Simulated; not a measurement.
# V_B in BP (F-43m), charge −1, part 2 of 2

How does the lattice of BP (F-43m) respond to V_B at charge −1, and which states lie at the filling edge? The model is a cell of 64 host atoms with 1 B taken out.

Plane-wave PAW DFT, r2SCAN; relaxation and single points of a defect supercell at fixed charge in a uniform background.

So far: Set-up; Relaxation, r2SCAN.

## (2) Relaxation, r2SCAN (continued)

Level of this step: plane-wave PAW DFT, r2SCAN; relaxation of all atoms of a defect supercell at fixed charge in a uniform background; PAW set soft_1.

Relaxation path:

```tsv
step	energy less that of the first step (eV)	largest force component (eV/Å)
1	0.0000	1.7261
2	-1.3216	0.8858
3	-1.6916	0.0745
4	-1.6946	0.0136
```

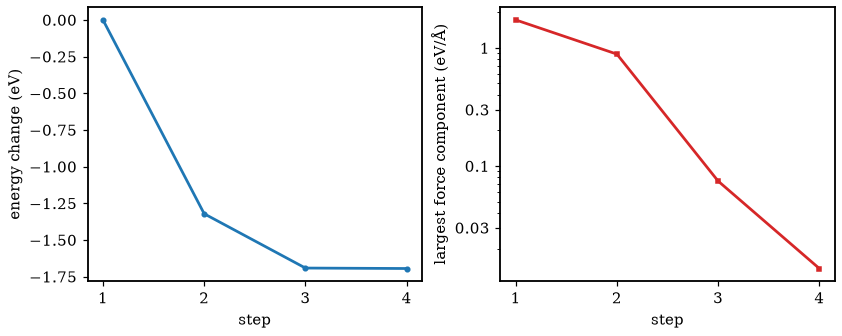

Energy and largest force along the relaxation.

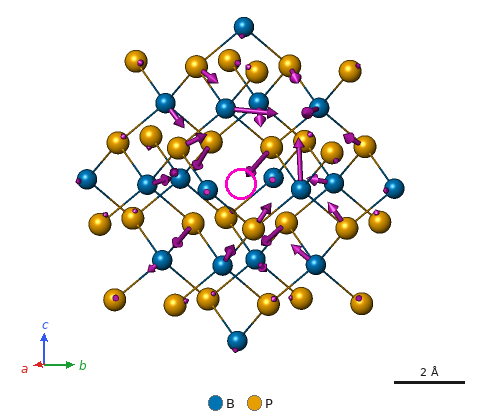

Displacements in the relaxation from the typed sites near the centre, exaggerated, the mean shift taken out; the longest in the cell stands for 0.03 Å. A ring marks the centre wherever it is empty.

The atoms that moved most (Å, from the sites as typed, ahead of the random displacement, the mean shift of all atoms taken out):

```tsv
atom	dx	dy	dz	length
B58	-0.002	-0.002	-0.030	0.031
P60	-0.017	-0.018	0.018	0.030
B57	0.030	-0.003	0.002	0.030
B59	-0.003	0.030	0.003	0.030
P23	-0.014	-0.013	0.017	0.026
P38	-0.016	-0.014	0.014	0.026
P16	-0.013	-0.017	0.012	0.025
P31	0.013	-0.008	-0.007	0.017
```

The largest force component ends at 0.0136 eV/Å, within the tolerance of 0.02 eV/Å. The energy fell by 1.69 eV, counted from the randomly displaced start.

Neighbours of the ideal centre at the end:

```tsv
atom	distance (Å)
P60	1.934
P38	1.967
P23	1.967
P16	1.978
B51	3.184
B50	3.185
B44	3.191
B28	3.193
B42	3.198
B59	3.199
B27	3.200
B58	3.207
B57	3.208
B34	3.211
B19	3.213
B12	3.220
```

## (3) Single point on the relaxed structure

The relaxed structure is kept and the sampling changed to a 2×2×2 shifted mesh. This run also reports how far each state near the gap is spread, and the spin density at the nuclei.

The sampling is now a 2×2×2 shifted mesh.

File qm1_M2.point/input.yaml:

```yaml
crystal:
  checkpoint: "../qm1_M2.relax.run"
  host: checkpoint
total_charge: -1
basis:
  ecutwfc: 500
  xc_grid: 2
hamiltonian:
  xc: r2scan
  pseudopotentials: { kind: paw, paw: { folder: soft_1 } }
kpoints:
  mp_grid: { grid: [2, 2, 2], shift: [0.5, 0.5, 0.5] }
magnetization:
  spin_polarized: true
  initial_magnetization: 2
  spin_locking: { lock_magnetization: hard }
scf:
  occupations: { method: fermi_dirac, width: 0.01 }
  max_iter: 100
output:
  forces: true
  eigenvalues: true
  charged_corrections:
    epsilon: 9.31
    static_epsilon: 9.42
    defect_position: [0.5, 0.5, 0.5]
  eigenstates: { localisation: true }
  populations: true
  efg: {}
checkpoint:
  read: "../qm1_M2.relax.run"
  write: "../qm1_M2.point.run"
  compress: false
  write_wavefunctions: false
  write_every: 100000
```

Started as:

```bash
$ dft run input.yaml --threads 4 --pin off --max-ram 7536MiB --backend cpu --events-out ev --progress --plain --runs-dir out
```

Numbers of over 12 decimals in the logs are rounded to 6 here.

Output:

```text
[...]
crystal.checkpoint: the structure is that of <dir>, a `relax` run, at its step 4: its result, under r2scan at a charge of -1 e; 63 atoms read, 0 with a starting moment; crystal.structure_sha256 for this input is
[...]
Crystal: 63 atoms, lattice volume = 746.819 Å³
Basis set: ecut = 500 eV, 18949 PW (Γ), exchange–correlation on 144×144×144 points (8 copies of the dense FFT grid, shifted against one another)
Bands: 191, of which v1, the nominal top of the filled ones, is band 127 counted from 1 (126 counted from 0)
Symmetry: 1 space group operations
[...]
k-points: 4 of 8 (time reversal used)
[...]
Stability of the state it starts from, as read at its close in the collinear treatment: not read, because the mixer in use, unlike msr1, does not test its closes by its own steps (another_mixer); its run was given moments
Starting moments: Σ|m| = 2 μB on 63 of 63 sites; this step starts from the density that it was given
[...]
SCF iter  12: F=-29163.639211 eV  HF=-29163.639211 eV  |F-HF|=2.91e-11  |Δ(HF+E_count)|=   9.04e-9  Δρ=6.95e-7 (↑6.49e-7 ↓6.95e-7)  dr2=1.08e-8  dr2_τ=8.97e-11  dr2_m=3.15e-10  M=2.000 μB ∫|m|=2.121 μB  ethr=1.43e-11  ⟨swp⟩=4.0  Hψ=3569  notcnv=0
SCF 1 converged in 12 iterations: F = -29163.639211 eV  dr2 = 1.08e-8
[...]
this state was not tested for a lower state beside it, because the mixer in use, unlike msr1, does not test its closes by its own steps (another_mixer; see scf.mixing.algorithm and scf.lower_state_search)
SCF converged after 12 iterations
Magnetization: 2.0000 μB (128.0000 up, 126.0000 down)
Absolute magnetization: 2.1247 μB (∫|ρ↑−ρ↓|, with the PAW one-centre terms)
[...]
Per-site moments (μB) at R_I (Å): [(0.00259882, 0.811217), (0.000273821, 0.809943), (0.0002687, 0.809738), [... 60 left out ...]
Free energy (F): -29163.639211 eV
[...]
Internal energy: -29163.639211 eV  (E = F + TS)
E sigma→0 (E₀):  -29163.639211 eV
Fermi energy:    9.612021 (↑ 10.177234, ↓ 9.586517) eV
[...]
--- Forces (eV/Å), atoms counted from 1 ---
  atom   1  B      0.03260858     0.03452703    -0.03303051
  atom   2  B      0.02458265     0.02483808    -0.02558149
  [... 13 atoms left out ...]
  atom  16  P      0.16892376     0.22471190    -0.15803923
  [... 6 atoms left out ...]
  atom  23  P      0.17155195     0.16811115    -0.23039045
  [... 4 atoms left out ...]
  atom  28  B     -0.00711390    -0.16393997    -0.06315835
  [... 9 atoms left out ...]
  atom  38  P      0.22779981     0.17713693    -0.17790714
  [... 3 atoms left out ...]
  atom  42  B     -0.17634226     0.07108970     0.01293149
  [... 1 atom left out ...]
  atom  44  B      0.06867294    -0.17477109     0.01259078
  [... 5 atoms left out ...]
  atom  50  B     -0.16913763    -0.01006691    -0.06990560
  atom  51  B      0.06575266    -0.01790839     0.17219678
  [... 7 atoms left out ...]
  atom  59  B     -0.05510932    -0.24567387     0.05149677
  atom  60  P      0.14005080     0.15533725    -0.15052448
  [... 3 atoms left out ...]
  max |Σ_I F_I| component: 3.71e-3 eV/Å
--- PAW observables at the nuclei: V_zz in 10²¹ V/m², potentials from the cell's mean, atoms counted from 1 ---
  [... 30 lines on atoms farther from the defect left out ...]
  atom  16  P  V_zz =    -1.900698   η = 0.1707   by run symmetry: allowed
            electrostatic potential = -1495.618153 V   contact ρ = 16087.566180 e/Å³   contact ρ_s (e/Å³): all electrons +2.149704, valence +2.022260
  [... 12 lines on atoms farther from the defect left out ...]
  atom  23  P  V_zz =    -1.900864   η = 0.1812   by run symmetry: allowed
[...]
atom  28  B  V_zz =    +0.191522   η = 0.9511   by run symmetry: allowed
[...]
atom  38  P  V_zz =    -1.898037   η = 0.1800   by run symmetry: allowed
[...]
atom  42  B  V_zz =    +0.195251   η = 0.9213   by run symmetry: allowed
[...]
atom  44  B  V_zz =    +0.194273   η = 0.9276   by run symmetry: allowed
[...]
atom  50  B  V_zz =    +0.193880   η = 0.9351   by run symmetry: allowed
[...]
atom  51  B  V_zz =    +0.194149   η = 0.9285   by run symmetry: allowed
[...]
atom  59  B  V_zz =    -0.212930   η = 0.1028   by run symmetry: allowed
[...]
atom  60  P  V_zz =    -2.487979   η = 0.0071   by run symmetry: allowed
[...]
--- Charged-cell corrections in eV (Makov–Payne, q = -1.000 e, ε = 9.310 of the electrons, 9.420 with the ions) ---
[...]
E_corr1          = +0.241846  (monopole, q²α_M/2εL)
  F Makov-Payne    = n/a  (the rows are of the electrons' constant alone; dft place-levels tells what screens the charge)
[...]
--- Band table (eV; the first three rows and the last of 8) ---
[...]
[... further k-points left out ...]
--- Löwdin populations: 63 sites ---
  site symbol       q [e]    m [muB]
     0      B      3.6422     0.0037
     1      B      3.6442     0.0001
  [... 13 atoms left out ...]
    15      P      4.5917     0.3573
  [... 6 atoms left out ...]
    22      P      4.5914     0.3573
  [... 4 atoms left out ...]
    27      B      3.6298     0.0107
  [... 9 atoms left out ...]
    37      P      4.5910     0.3578
  [... 3 atoms left out ...]
    41      B      3.6294     0.0108
  [... 1 atom left out ...]
    43      B      3.6296     0.0107
  [... 5 atoms left out ...]
    49      B      3.6297     0.0108
    50      B      3.6297     0.0106
  [... 7 atoms left out ...]
    58      B      3.6371     0.0129
    59      P      4.6069     0.3118
  [... 3 atoms left out ...]
  spilling = 0.008432 (of n_electrons = 254.000000)
```

The job ended after 64 s (4 threads of Intel Xeon 6975P-C (Granite Rapids), shared host; peak memory 4.1 GiB).

The column dr2 measures how far the density is from self-consistency, as an energy; F and HF (Harris–Foulkes) agree once it is small.

Under r2SCAN at a 2×2×2 shifted mesh the largest force component on this structure is 0.26 eV/Å, so it isn't at rest in these settings.

States next to the filling edge at the first k-point, on the run's own zero (eigenstates.tsv). The participation number counts the atoms that a state is spread over, of 63; bands count from 0.

```tsv
spin	band	energy (eV)	occupation	participation	largest share on	share
down	120	7.645	1.00	47.9	B1	0.06
down	121	7.645	1.00	47.9	B1	0.06
down	122	7.864	1.00	54.7	B42	0.02
down	123	8.385	1.00	54.0	B41	0.03
down	124	8.386	1.00	54.0	B49	0.03
down	125	9.198	1.00	6.4	P60	0.37
down	126	9.970	0.00	8.6	P38	0.28
down	127	9.971	0.00	8.6	P16	0.29
down	128	10.997	0.00	59.9	P30	0.02
down	129	10.998	0.00	59.9	B43	0.02
down	130	11.118	0.00	57.7	B1	0.03
up	122	7.835	1.00	54.9	B42	0.02
up	123	8.301	1.00	49.9	P23	0.04
up	124	8.301	1.00	49.9	P16	0.04
up	125	8.636	1.00	6.3	P60	0.38
up	126	9.383	1.00	10.6	P38	0.23
up	127	9.384	1.00	10.6	P16	0.26
up	128	10.971	0.00	60.3	B26	0.02
up	129	10.972	0.00	60.3	B43	0.02
up	130	11.084	0.00	58.2	B1	0.03
up	131	11.521	0.00	61.4	P7	0.02
up	132	11.521	0.00	61.4	P6	0.02
```

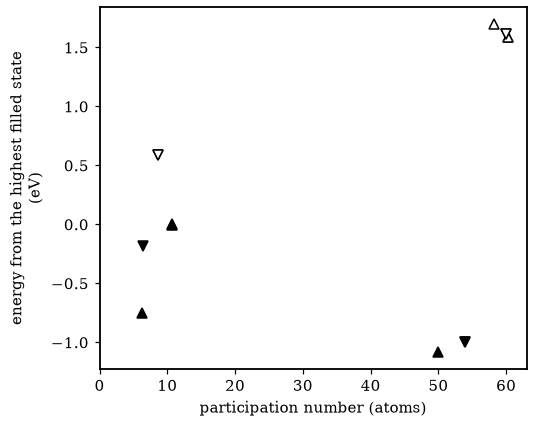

States next to the filling edge at the first k-point: energy against spread. Filled marks are occupied, open marks empty; triangles up and down are the spins.

Under r2SCAN at the first k-point of a 2×2×2 shifted mesh, the highest filled state is spin up, spread over 11 of 63 atoms, and the lowest empty one, 0.59 eV above it, is spin down, spread over 9 of 63 atoms.

Löwdin populations of the atoms near the centre, and their excess over far atoms of the same element, which can also hold differences between inequivalent host sites (the log counts sites from 0):

```tsv
atom	distance from the centre (Å)	electrons	excess
P60	1.93	4.607	0.300
P38	1.97	4.591	0.284
P23	1.97	4.591	0.285
P16	1.98	4.592	0.285
B51	3.18	3.630	-0.017
B50	3.18	3.630	-0.017
B44	3.19	3.630	-0.017
B28	3.19	3.630	-0.017
```

The largest moments in the atoms' spheres: P16 0.13, P38 0.13, P23 0.13, P60 0.11, B33 0.02, B9 0.02 μB.

Contact couplings A = (2/3) μ0 ge μB gN μN ρs / (2S h), for each element's most abundant magnetic isotope:

```tsv
atom	isotope	distance from the centre (Å)	contact spin density (e/Å³)	A (MHz)
P16	31P	1.98	2.15	288.5
P23	31P	1.97	2.15	288.1
P38	31P	1.97	2.14	287.2
P60	31P	1.93	2.06	276.2
P15	31P	4.95	0.134	18.0
P39	31P	4.94	0.134	18.0
P40	31P	4.93	0.134	18.0
P24	31P	4.94	0.134	18.0
P14	31P	4.95	0.134	18.0
P22	31P	4.94	0.134	17.9
```

From the caveats of place-levels on the r2SCAN run of this state at a 2×2×2 shifted mesh, each cut to its opening words:

- charge −1 (2 μB): it parts from the run at its places by a charge that spreads by about 2.2 Å along one vector (1.6 Å or more is wide), by the spins about the atoms, where the [...]
- charge −1 (2 μB): the host's ions (past the first shell or, of a walk that freed a part, those that it held) aren't shown at rest: they stand up to 0.031 Å off their sites, 2.87 [...]
- charge −1 (2 μB): flagged: stability check not made

## (4) Summary of results

```json
{
  "charge": "−1",
  "total moment": "2.00 μB, locked in the input",
  "energy gained in the first finished relaxation of this state as set up": "1.69 eV, from the randomly displaced start",
  "largest displacement from the ideal sites": "0.03 Å",
  "atoms nearest to the centre": "P 1.93, P 1.97, P 1.97, P 1.98, B 3.18, B 3.18, B 3.19, B 3.19, B 3.20, B 3.20, B 3.20, B 3.21, B 3.21, B 3.21 Å",
  "correction by place-levels, image charge and alignment (r2SCAN)": "0.38 eV",
  "highest filled state at the first k-point": "spin up, spread over 11 of 63 atoms",
  "lowest empty state at the first k-point": "0.59 eV above it, spin down, spread over 9 of 63 atoms"
}
```

**Reading.** At charge −1 the cell relaxes by 1.69 eV from its start (a figure that depends in part on that start) in its first finished relaxation; after the last one (r2SCAN) atoms stand up to 0.03 Å from the ideal sites; at the first k-point the highest filled state is spread over 11 of 63 atoms and the lowest empty one lies 0.59 eV above it. place-levels (r2SCAN) holds charge −1 at 2 μB (lowest) and 0 μB (0.17 eV over the lowest), and puts (0/−1) at 0.51 eV and (−1/−2) at 1.34 eV above the valence top, with a gap of 1.37 eV. The energy fell by 1.695 eV from the randomly displaced start; against the sites as typed, B58 ends farthest off, by 0.03 Å, once the mean shift is taken out. Against a neutral run at the same places, place-levels reads the difference in charge as wide (2.21 Å where it is widest against the cell, wide from 1.57 Å); the carrier so read can be that of either run. Limits: r2SCAN makes the gap too small and tends to spread out bound carriers; force components of up to 0.26 eV/Å remain in a run at the final settings.

[Logs are printed without paths, hosts, clocks, repeated set-up lines and the standing remarks that a program may print on its own settings, such as how far it seeks lower states.]

[Hosts, paths, dates, database ids (printed as entryN), source tags and the programs' standing remarks are cut or masked in the printed files.]

[A defect's name tells the site on which it was built; relaxed atoms can leave that site.]

[For some hosts the program warned that the k-mesh of the response run may be too coarse for force constants and the static dielectric constant; such warnings are not shown here.]
